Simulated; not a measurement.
# C₆H₅BF₂: single points with varied inputs

How do the results and run time of C₆H₅BF₂ respond when the settings are drawn wide?

Program: an electronic-structure code, Gaussian basis. Level of theory: the settings change from run to run. These are calculated values, not measurements.

## (1) The geometry

An earlier PBE0-D4 in a triple-zeta def2 set relaxation fixed the geometry.

SMILES `FB(F)c1ccccc1`, 14 atoms, charge 0, spin multiplicity 1.

Atoms are counted from 1 here; the program's logs count them from 0.

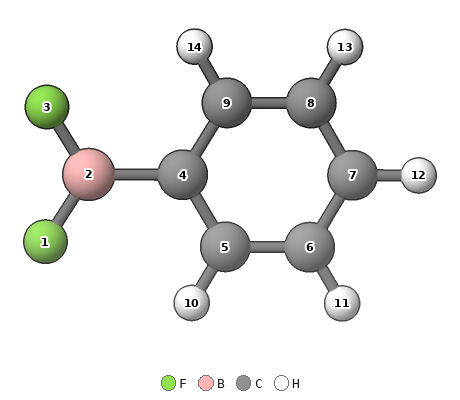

The geometry (fluorine green, boron pink, carbon grey, hydrogen white); atoms are numbered from 1 in the order of the file.

## (2) B2GP-PLYP/cc-pVTZ-DK

Options: atoms shaken by 0.03 Å, high accuracy.

The input, in.yaml:

```yaml
crystal:
  periodic: [false, false, false]
  atoms:
    - {symbol: F, position_ang: [-1.080810, -2.849435, -1.263001]}
    - {symbol: B, position_ang: [-0.569216, -2.338332, -0.099097]}
    - {symbol: F, position_ang: [-0.465666, -3.129162, 0.950558]}
    - {symbol: C, position_ang: [-0.248615, -0.820974, -0.091602]}
    - {symbol: C, position_ang: [-0.333771, 0.010213, -1.178738]}
    - {symbol: C, position_ang: [0.054691, 1.365038, -1.094567]}
    - {symbol: C, position_ang: [0.523969, 1.894304, 0.127191]}
    - {symbol: C, position_ang: [0.595580, 1.041804, 1.228853]}
    - {symbol: C, position_ang: [0.254839, -0.274902, 1.138288]}
    - {symbol: H, position_ang: [-0.675569, -0.421016, -2.073702]}
    - {symbol: H, position_ang: [-0.113205, 1.950337, -1.966612]}
    - {symbol: H, position_ang: [0.748305, 2.867434, 0.161916]}
    - {symbol: H, position_ang: [1.032102, 1.460757, 2.135238]}
    - {symbol: H, position_ang: [0.299301, -0.845126, 2.010827]}
basis:
  gaussian: {orbitals: cc-pVTZ-DK}
hamiltonian: {xc: {name: B2GP-PLYP}}
accuracy: high
```

The run is started by

```console
$ dft run in.yaml --threads 2 --pin off --events-out ev --progress --plain --max-ram 31744MiB --backend cuda --devices 0, --max-vram 18GiB
```

The program printed:

```text
Functional definition: B2GP-PLYP
  name "B2GP-PLYP"
  cite "Karton, Tarnopolsky, Lamère, Schatz & Martin, J. Phys. Chem. A 112, 12868 (2008) doi:10.1021/jp801805p"
  cite "Becke, Phys. Rev. A 38, 3098 (1988) doi:10.1103/PhysRevA.38.3098"
  cite "Lee, Yang & Parr, Phys. Rev. B 37, 785 (1988) doi:10.1103/PhysRevB.37.785"
  parameter a = 0.65
  parameter c = 0.36
  exchange = (1 - a)*b88_x + a*exact_x
  correlation = (1 - c)*lyp_c + c*(mp2_os + mp2_ss)
6106 factors; integrals over basis functions are off by at most 2.9e-8 eV
mean field evaluation 1: about -12394.4043 eV, gradient 5.2e1 eV
mean field evaluation 2: about -12394.7261 eV, gradient 5.2e1 eV
mean field evaluation 4: about -12400.2105 eV, gradient 4.4e0 eV
mean field evaluation 8: about -12400.2573 eV, gradient 5.8e-1 eV
mean field evaluation 16: about -12400.2581 eV, gradient 5.9e-4 eV
mean field -12400.25814847 eV, -455.7010817594 hartree, gradient 7.2e-8 eV, S^2 0.000000; 0 other end points of the search recorded, 0 dependent functions left out
9 core orbitals not correlated: weight in the atoms' cores, before any rotation towards them, 1.000 or more for the frozen orbitals, at most 0.000 for the correlated occupied ones
reference -12400.25817181 eV, -455.7010826171 hartree; 23, 23 occupied and 308, 308 virtual orbitals, 6106 factors
second order -47.61262270 eV of doubles, -0.00000000 eV of singles
Total energy: -12417.39871598 eV, -456.3309859972 hartree
Relativity: scalar
```

Wall time 12 s (1 × H100 (card shared with other runs) with 2 threads of AMD EPYC 7R13, shared host); peak host memory 3.5 GiB.

## (3) HSE06/aug-cc-pVDZ

Options: atoms shaken by 0.03 Å.

The input, in.yaml:

```yaml
crystal:
  periodic: [false, false, false]
  atoms:
    - {symbol: F, position_ang: [-1.076912, -2.908006, -1.208172]}
    - {symbol: B, position_ang: [-0.597898, -2.278393, -0.063593]}
    - {symbol: F, position_ang: [-0.488043, -3.027511, 0.935908]}
    - {symbol: C, position_ang: [-0.176177, -0.794279, -0.070306]}
    - {symbol: C, position_ang: [-0.342170, 0.080517, -1.189802]}
    - {symbol: C, position_ang: [0.068778, 1.293266, -1.076095]}
    - {symbol: C, position_ang: [0.526357, 1.850946, 0.099366]}
    - {symbol: C, position_ang: [0.664859, 1.068884, 1.233039]}
    - {symbol: C, position_ang: [0.221481, -0.264717, 1.156113]}
    - {symbol: H, position_ang: [-0.705376, -0.426197, -2.063174]}
    - {symbol: H, position_ang: [-0.066676, 1.986800, -1.985529]}
    - {symbol: H, position_ang: [0.714714, 2.904760, 0.116857]}
    - {symbol: H, position_ang: [0.910578, 1.474999, 2.125044]}
    - {symbol: H, position_ang: [0.379921, -0.885033, 2.033009]}
basis:
  gaussian: {orbitals: aug-cc-pVDZ}
hamiltonian: {xc: {name: HSE06}}
```

The run is started by

```console
$ dft run in.yaml --threads 2 --pin off --events-out ev --progress --plain --max-ram 31744MiB --backend cpu
```

The program printed, shortened:

```text
Functional definition: HSE06
  name "HSE06"
  cite "Heyd, Scuseria & Ernzerhof, J. Chem. Phys. 118, 8207 (2003) doi:10.1063/1.1564060"
  cite "Krukau, Vydrov, Izmaylov & Scuseria, J. Chem. Phys. 125, 224106 (2006) doi:10.1063/1.2404663"
  cite "Heyd & Scuseria, J. Chem. Phys. 120, 7274 (2004) doi:10.1063/1.1668634"
  cite "Ernzerhof & Perdew, J. Chem. Phys. 109, 3313 (1998) doi:10.1063/1.476928"
  cite "Perdew, Burke & Ernzerhof, Phys. Rev. Lett. 77, 3865 (1996) doi:10.1103/PhysRevLett.77.3865"
  parent pbe
[...]
  # The whole range is PBE's own exchange, as in plane waves. The composition of these papers is wPBEh.
[...]
2243 factors; their error is unknown
307 factors; integrals over basis functions are off by at most 2.9e-7 eV
[...]
mean field -12403.32033282 eV, -455.8136149585 hartree, gradient 8.2e-5 eV, S^2 0.000000; 0 other end points of the search recorded, 0 dependent functions left out
reference -12403.32043348 eV, -455.8136186580 hartree; 32, 32 occupied and 220, 220 virtual orbitals, 2243 factors
Total energy: -12403.32043348 eV, -455.8136186580 hartree
```

It took 11 s on 2 threads of AMD EPYC 7R13, shared host.

## (4) wB97M-V/def2-mTZVP

Set apart from the defaults: density fitting with cc-pVTZ-jkfit.

The input, in.yaml:

```yaml
crystal:
  periodic: [false, false, false]
  atoms:
    - {symbol: F, position_ang: [-1.057009, -2.865656, -1.218933]}
    - {symbol: B, position_ang: [-0.601232, -2.314525, -0.105129]}
    - {symbol: F, position_ang: [-0.495579, -3.111771, 0.946191]}
    - {symbol: C, position_ang: [-0.213826, -0.822419, -0.035976]}
    - {symbol: C, position_ang: [-0.333409, -0.002430, -1.161208]}
    - {symbol: C, position_ang: [0.013744, 1.336427, -1.100784]}
    - {symbol: C, position_ang: [0.485963, 1.873565, 0.089019]}
    - {symbol: C, position_ang: [0.611232, 1.073885, 1.216831]}
    - {symbol: C, position_ang: [0.263404, -0.264645, 1.153128]}
    - {symbol: H, position_ang: [-0.702616, -0.423871, -2.089778]}
    - {symbol: H, position_ang: [-0.082556, 1.964092, -1.979135]}
    - {symbol: H, position_ang: [0.758090, 2.922090, 0.137644]}
    - {symbol: H, position_ang: [0.980287, 1.497057, 2.143902]}
    - {symbol: H, position_ang: [0.360607, -0.890999, 2.033130]}
basis:
  gaussian: {orbitals: def2-mTZVP, fitting: {mean_field: cc-pVTZ-jkfit}}
hamiltonian: {xc: {name: wB97M-V}}
output: {forces: true}
```

The command is unchanged.

The program printed, shortened:

```text
Functional definition: wB97M-V
  name "wB97M-V"
  cite "Mardirossian & Head-Gordon, J. Chem. Phys. 144, 214110 (2016) doi:10.1063/1.4952647"
  cite "Becke, J. Chem. Phys. 107, 8554 (1997) doi:10.1063/1.475007"
  cite "Vydrov & Van Voorhis, J. Chem. Phys. 133, 244103 (2010) doi:10.1063/1.3521275"
  # Of w^i u^j: cxij and so on, Table III.
[...]
  gx(w, u) = 1 - cx + cx01*u + cx10*w
  gss(w, u) = css00 + css04*u^4 + css10*w + css20*w^2 + css43*w^4*u^3
  gos(w, u) = cos00 + cos10*w + (cos20 + cos21*u)*w^2 + (cos60 + cos61*u)*w^6
[...]
      + integral(e_c_pw_mod_opposite_spin*gos(b97_w_opposite, b97_u_opposite)) + vv10(b, c)
861 factors; integrals over basis functions are off by at most 2.5e-1 eV
861 factors; integrals over basis functions are off by at most 3.9e-7 eV
[...]
Atom 4 at    -0.333409    -0.002430    -1.161208 Å, force    -0.034753    -0.075391    -0.056835 eV/Å
Atom 5 at     0.013744     1.336427    -1.100784 Å, force    -0.000841     0.077779    -0.069305 eV/Å
Atom 6 at     0.485963     1.873565     0.089019 Å, force     0.019699     0.075457     0.003487 eV/Å
Atom 7 at     0.611232     1.073885     1.216831 Å, force     0.036710     0.061319     0.075782 eV/Å
Atom 8 at     0.263404    -0.264645     1.153128 Å, force    -0.007457    -0.087368     0.049330 eV/Å
Atom 9 at    -0.702616    -0.423871    -2.089778 Å, force     0.009839     0.021522     0.015983 eV/Å
Atom 10 at    -0.082556     1.964092    -1.979135 Å, force     0.002540    -0.019770     0.026296 eV/Å
Atom 11 at     0.758090     2.922090     0.137644 Å, force    -0.008676    -0.033658    -0.001587 eV/Å
Atom 12 at     0.980287     1.497057     2.143902 Å, force    -0.011221    -0.013702    -0.027828 eV/Å
Atom 13 at     0.360607    -0.890999     2.033130 Å, force     0.002241     0.024879    -0.013894 eV/Å
Dipole moment:     0.125026     0.481615     0.022326 e Å
```

Run time: 13 s. Hardware: 2 threads of AMD EPYC 7R13, shared host.

Largest force 0.299 eV/Å, dipole 2.39 D.

## (5) B3LYP5/6-31G

Set apart from the defaults: unrestricted orbitals.

in.yaml, as its differences from that of step 4:

```diff
@@ -18,4 +18,5 @@
 basis:
-  gaussian: {orbitals: def2-mTZVP, fitting: {mean_field: cc-pVTZ-jkfit}}
-hamiltonian: {xc: {name: wB97M-V}}
+  gaussian: {orbitals: 6-31G}
+magnetization: {spin_polarized: true, initial_magnetization: 0}
+hamiltonian: {xc: {name: B3LYP5}}
 output: {forces: true}
```

Same command.

The program printed, shortened:

```text
Functional definition: B3LYP5
  name "B3LYP5"
  cite "Stephens, Devlin, Chabalowski & Frisch, J. Phys. Chem. 98, 11623 (1994) doi:10.1021/j100096a001"
  cite "Becke, Phys. Rev. A 38, 3098 (1988) doi:10.1103/PhysRevA.38.3098"
  cite "Lee, Yang & Parr, Phys. Rev. B 37, 785 (1988) doi:10.1103/PhysRevB.37.785"
  cite "Vosko, Wilk & Nusair, Can. J. Phys. 58, 1200 (1980) doi:10.1139/p80-159"
[...]
1198 factors; integrals over basis functions are off by at most 2.3e-4 eV
[...]
mean field -12407.83024780 eV, -455.9793512772 hartree, gradient 2.1e-5 eV, S^2 0.000000; 0 other end points of the search recorded, 0 dependent functions left out
[...]
reference -12407.83046691 eV, -455.9793593293 hartree; 32, 32 occupied and 59, 59 virtual orbitals, 1198 factors
Total energy: -12407.83046691 eV, -455.9793593293 hartree
[...]
Atom 4 at    -0.333409    -0.002430    -1.161208 Å, force    -0.213824    -0.223335    -0.556007 eV/Å
Atom 5 at     0.013744     1.336427    -1.100784 Å, force    -0.060010     0.336474    -0.499379 eV/Å
Atom 6 at     0.485963     1.873565     0.089019 Å, force     0.160868     0.619325     0.028703 eV/Å
Atom 7 at     0.611232     1.073885     1.216831 Å, force     0.204322     0.220373     0.525223 eV/Å
Atom 8 at     0.263404    -0.264645     1.153128 Å, force     0.066035    -0.346278     0.529633 eV/Å
Atom 9 at    -0.702616    -0.423871    -2.089778 Å, force    -0.020559    -0.024635    -0.050544 eV/Å
Atom 10 at    -0.082556     1.964092    -1.979135 Å, force    -0.007099     0.037216    -0.056590 eV/Å
Atom 11 at     0.758090     2.922090     0.137644 Å, force     0.017409     0.066840     0.003072 eV/Å
Atom 12 at     0.980287     1.497057     2.143902 Å, force     0.022999     0.024009     0.059450 eV/Å
Atom 13 at     0.360607    -0.890999     2.033130 Å, force     0.004908    -0.035801     0.047679 eV/Å
Dipole moment:     0.142190     0.547717     0.025390 e Å
```

Wall time 4.7 s (2 threads of AMD EPYC 7R13, shared host).

Largest force 2.114 eV/Å, dipole 2.72 D, ⟨S²⟩ 0.000.

## (6) r2SCAN0/6-31G*

This run has atoms shaken by 0.03 Å, D3(BJ) dispersion.

The input, in.yaml:

```yaml
crystal:
  periodic: [false, false, false]
  atoms:
    - {symbol: F, position_ang: [-1.075600, -2.890315, -1.250567]}
    - {symbol: B, position_ang: [-0.593032, -2.362126, -0.179227]}
    - {symbol: F, position_ang: [-0.479405, -3.086926, 0.977232]}
    - {symbol: C, position_ang: [-0.200927, -0.844378, -0.037304]}
    - {symbol: C, position_ang: [-0.359133, -0.018390, -1.180012]}
    - {symbol: C, position_ang: [-0.029350, 1.336290, -1.016209]}
    - {symbol: C, position_ang: [0.473582, 1.878521, 0.025865]}
    - {symbol: C, position_ang: [0.608298, 1.063580, 1.250667]}
    - {symbol: C, position_ang: [0.198362, -0.285311, 1.183371]}
    - {symbol: H, position_ang: [-0.715751, -0.415761, -2.101454]}
    - {symbol: H, position_ang: [-0.079786, 1.981784, -1.956599]}
    - {symbol: H, position_ang: [0.801789, 2.918070, 0.143960]}
    - {symbol: H, position_ang: [0.989014, 1.446524, 2.131258]}
    - {symbol: H, position_ang: [0.354124, -0.847949, 1.990887]}
basis:
  gaussian: {orbitals: "6-31G*"}
hamiltonian: {xc: {name: r2SCAN0}, dispersion: d3bj}
output: {forces: true}
```

The command is unchanged.

The program printed, shortened:

```text
Warning: the engine holds no damping parameters fitted to this dispersion correction and functional, so the run takes those fitted to r2scan0 beside the three-body term, which d3bj leaves out (hamiltonian.dispersion, under Limitations)
Functional definition: r2SCAN0
  name "r2SCAN0"
  cite "Bursch, Neugebauer, Ehlert & Grimme, J. Chem. Phys. 156, 134105 (2022) doi:10.1063/5.0086040"
  cite "Furness, Kaplan, Ning, Perdew & Sun, J. Phys. Chem. Lett. 11, 8208 (2020) doi:10.1021/acs.jpclett.0c02405"
  cite "Furness, Kaplan, Ning, Perdew & Sun, J. Phys. Chem. Lett. 11, 9248 (2020) doi:10.1021/acs.jpclett.0c03077"
  parent r2scan
[...]
1419 factors; integrals over basis functions are off by at most 1.1e-3 eV
[...]
mean field -12408.20996247 eV, -455.9933055341 hartree, gradient 2.3e-5 eV, S^2 0.000000; 0 other end points of the search recorded, 0 dependent functions left out
[...]
reference -12408.20996838 eV, -455.9933057512 hartree; 32, 32 occupied and 113, 113 virtual orbitals, 1419 factors
[...]
Atom 3 at    -0.200927    -0.844378    -0.037304 Å, force    -1.006040    -0.437805    -1.829970 eV/Å
Atom 4 at    -0.359133    -0.018390    -1.180012 Å, force     0.658773     0.021821     2.762539 eV/Å
Atom 5 at    -0.029350     1.336290    -1.016209 Å, force    -2.069777    -0.972479    -8.013827 eV/Å
Atom 6 at     0.473582     1.878521     0.025865 Å, force     2.677158     1.071441     8.428467 eV/Å
Atom 7 at     0.608298     1.063580     1.250667 Å, force    -1.716804    -1.120438    -4.036042 eV/Å
Atom 8 at     0.198362    -0.285311     1.183371 Å, force     0.801455     3.827682    -3.070306 eV/Å
Atom 9 at    -0.715751    -0.415761    -2.101454 Å, force    -0.147607    -0.142528    -0.552827 eV/Å
Atom 10 at    -0.079786     1.981784    -1.956599 Å, force    -0.179349    -0.890712     1.261617 eV/Å
Atom 11 at     0.801789     2.918070     0.143960 Å, force    -0.270744    -0.384810    -0.565926 eV/Å
Atom 12 at     0.989014     1.446524     2.131258 Å, force     0.727371     0.910470     1.685871 eV/Å
Atom 13 at     0.354124    -0.847949     1.990887 Å, force     0.297508    -2.512148     3.213443 eV/Å
Dipole moment:     0.123925     0.373638    -0.058083 e Å
```

It took 9 s on 2 threads of AMD EPYC 7R13, shared host.

Largest force 8.908 eV/Å, dipole 1.91 D.

## (7) BLYP/ANO-RCC-VTZP

Options: charge -1, multiplicity 2, high accuracy.

The input, in.yaml:

```yaml
crystal:
  periodic: [false, false, false]
  atoms:
    - {symbol: F, position_ang: [-1.057009, -2.865656, -1.218933]}
    - {symbol: B, position_ang: [-0.601232, -2.314525, -0.105129]}
    - {symbol: F, position_ang: [-0.495579, -3.111771, 0.946191]}
    - {symbol: C, position_ang: [-0.213826, -0.822419, -0.035976]}
    - {symbol: C, position_ang: [-0.333409, -0.002430, -1.161208]}
    - {symbol: C, position_ang: [0.013744, 1.336427, -1.100784]}
    - {symbol: C, position_ang: [0.485963, 1.873565, 0.089019]}
    - {symbol: C, position_ang: [0.611232, 1.073885, 1.216831]}
    - {symbol: C, position_ang: [0.263404, -0.264645, 1.153128]}
    - {symbol: H, position_ang: [-0.702616, -0.423871, -2.089778]}
    - {symbol: H, position_ang: [-0.082556, 1.964092, -1.979135]}
    - {symbol: H, position_ang: [0.758090, 2.922090, 0.137644]}
    - {symbol: H, position_ang: [0.980287, 1.497057, 2.143902]}
    - {symbol: H, position_ang: [0.360607, -0.890999, 2.033130]}
basis:
  gaussian: {orbitals: ANO-RCC-VTZP}
total_charge: -1
magnetization: {spin_polarized: true, initial_magnetization: 1}
hamiltonian: {xc: {name: BLYP}}
accuracy: high
output: {forces: true}
```

The run is started by

```console
$ dft run in.yaml --threads 2 --pin off --events-out ev --progress --plain --max-ram 31744MiB --backend cuda --devices 0, --max-vram 18GiB
```

The program printed, shortened:

```text
Functional definition: BLYP
  name "BLYP"
  cite "Becke, Phys. Rev. A 38, 3098 (1988) doi:10.1103/PhysRevA.38.3098"
  cite "Lee, Yang & Parr, Phys. Rev. B 37, 785 (1988) doi:10.1103/PhysRevB.37.785"
[...]
6554 factors; integrals over basis functions are off by at most 3.3e-9 eV
[...]
mean field -12426.33085106 eV, -456.6592359067 hartree, gradient 1.2e-8 eV, S^2 0.752820; 10 other end points of the search recorded, 0 dependent functions left out
[...]
reference -12426.33090576 eV, -456.6592379170 hartree; 33, 32 occupied and 307, 308 virtual orbitals, 6554 factors
Total energy: -12426.33090576 eV, -456.6592379170 hartree
Relativity: scalar
Atom 0 at    -1.057009    -2.865656    -1.218933 Å, force    -0.773440    -1.315632    -1.940351 eV/Å
Atom 1 at    -0.601232    -2.314525    -0.105129 Å, force     0.591795     3.479101     0.241931 eV/Å
[...]
Atom 4 at    -0.333409    -0.002430    -1.161208 Å, force     0.084031     1.031657    -1.135112 eV/Å
Atom 5 at     0.013744     1.336427    -1.100784 Å, force    -0.292049    -0.542299    -0.786307 eV/Å
Atom 6 at     0.485963     1.873565     0.089019 Å, force     0.239423     1.576653     0.116936 eV/Å
Atom 7 at     0.611232     1.073885     1.216831 Å, force     0.090795    -0.710346     0.696247 eV/Å
Atom 8 at     0.263404    -0.264645     1.153128 Å, force     0.672715     0.773200     1.144514 eV/Å
Atom 9 at    -0.702616    -0.423871    -2.089778 Å, force    -0.050108    -0.047613    -0.211675 eV/Å
Atom 10 at    -0.082556     1.964092    -1.979135 Å, force    -0.029337     0.170074    -0.241899 eV/Å
Atom 11 at     0.758090     2.922090     0.137644 Å, force     0.061249     0.257503     0.013360 eV/Å
Atom 12 at     0.980287     1.497057     2.143902 Å, force     0.099093     0.113593     0.256000 eV/Å
Atom 13 at     0.360607    -0.890999     2.033130 Å, force     0.054519    -0.093602     0.194462 eV/Å
Dipole moment:    -0.062827    -0.339907    -0.022298 e Å
```

It took 88 s on 1 × H100 (card shared with other runs) with 2 threads of AMD EPYC 7R13, shared host; peak host memory 2.3 GiB.

Largest force 3.537 eV/Å, ⟨S²⟩ 0.753.

## (8) wPBEh/ANO-RCC-VTZP

Options: multiplicity 3, atoms shaken by 0.08 Å, the search for lower states set to light.

The input, in.yaml:

```yaml
crystal:
  periodic: [false, false, false]
  atoms:
    - {symbol: F, position_ang: [-1.055879, -2.909978, -1.214414]}
    - {symbol: B, position_ang: [-0.773515, -2.384656, -0.143220]}
    - {symbol: F, position_ang: [-0.516995, -3.097235, 1.062391]}
    - {symbol: C, position_ang: [-0.124381, -0.824629, -0.188289]}
    - {symbol: C, position_ang: [-0.365775, -0.064622, -1.173778]}
    - {symbol: C, position_ang: [-0.055870, 1.321278, -1.156671]}
    - {symbol: C, position_ang: [0.525068, 1.996657, 0.214158]}
    - {symbol: C, position_ang: [0.479304, 1.121995, 1.318778]}
    - {symbol: C, position_ang: [0.253926, -0.322803, 1.125982]}
    - {symbol: H, position_ang: [-0.862576, -0.489802, -2.031051]}
    - {symbol: H, position_ang: [-0.142775, 2.040814, -1.974835]}
    - {symbol: H, position_ang: [0.686999, 2.933633, 0.135937]}
    - {symbol: H, position_ang: [0.924020, 1.580958, 2.125735]}
    - {symbol: H, position_ang: [0.392373, -0.890639, 2.016969]}
basis:
  gaussian: {orbitals: ANO-RCC-VTZP}
magnetization: {spin_polarized: true, initial_magnetization: 2}
hamiltonian: {xc: {name: wPBEh}}
scf: {lower_state_search: light}
output: {forces: true}
```

Same command.

The program printed, shortened:

```text
Functional definition: wPBEh
  name "wPBEh"
  cite "Heyd, Scuseria & Ernzerhof, J. Chem. Phys. 118, 8207 (2003) doi:10.1063/1.1564060"
  cite "Krukau, Vydrov, Izmaylov & Scuseria, J. Chem. Phys. 125, 224106 (2006) doi:10.1063/1.2404663"
  cite "Heyd & Scuseria, J. Chem. Phys. 120, 7274 (2004) doi:10.1063/1.1668634"
  cite "Ernzerhof & Perdew, J. Chem. Phys. 109, 3313 (1998) doi:10.1063/1.476928"
  cite "Perdew, Burke & Ernzerhof, Phys. Rev. Lett. 77, 3865 (1996) doi:10.1103/PhysRevLett.77.3865"
  parent pbe
[...]
2303 factors; their error is unknown
152 factors; integrals over basis functions are off by at most 4.0e-7 eV
[...]
mean field -12411.41290586 eV, -456.1110115325 hartree, gradient 4.2e-5 eV, S^2 2.052854; 2 other end points of the search recorded, 0 dependent functions left out
[...]
Atom 4 at    -0.365775    -0.064622    -1.173778 Å, force    -0.737194     3.702618    -4.470580 eV/Å
Atom 5 at    -0.055870     1.321278    -1.156671 Å, force     1.138148     1.835059     1.729091 eV/Å
Atom 6 at     0.525068     1.996657     0.214158 Å, force    -3.226689    -9.841176    -0.738787 eV/Å
Atom 7 at     0.479304     1.121995     1.318778 Å, force     0.230324    -0.271748    -4.448238 eV/Å
Atom 8 at     0.253926    -0.322803     1.125982 Å, force     1.137836     4.079432     1.153416 eV/Å
Atom 9 at    -0.862576    -0.489802    -2.031051 Å, force     0.016731     0.103929    -0.458428 eV/Å
Atom 10 at    -0.142775     2.040814    -1.974835 Å, force    -0.238920    -0.686531    -0.009400 eV/Å
Atom 11 at     0.686999     2.933633     0.135937 Å, force     1.399105     6.362477     0.127956 eV/Å
Atom 12 at     0.924020     1.580958     2.125735 Å, force     0.449675     0.205587     2.580069 eV/Å
Atom 13 at     0.392373    -0.890639     2.016969 Å, force    -0.053151    -0.828166     0.065772 eV/Å
Dipole moment:    -0.049127     0.423505    -0.176727 e Å
```

Wall time 12 s (1 × H100 (card shared with other runs) with 2 threads of AMD EPYC 7R13, shared host); peak host memory 1.5 GiB.

Largest force 10.383 eV/Å, dipole 2.22 D, ⟨S²⟩ 2.053.

(Continued in part 2 of 2.)
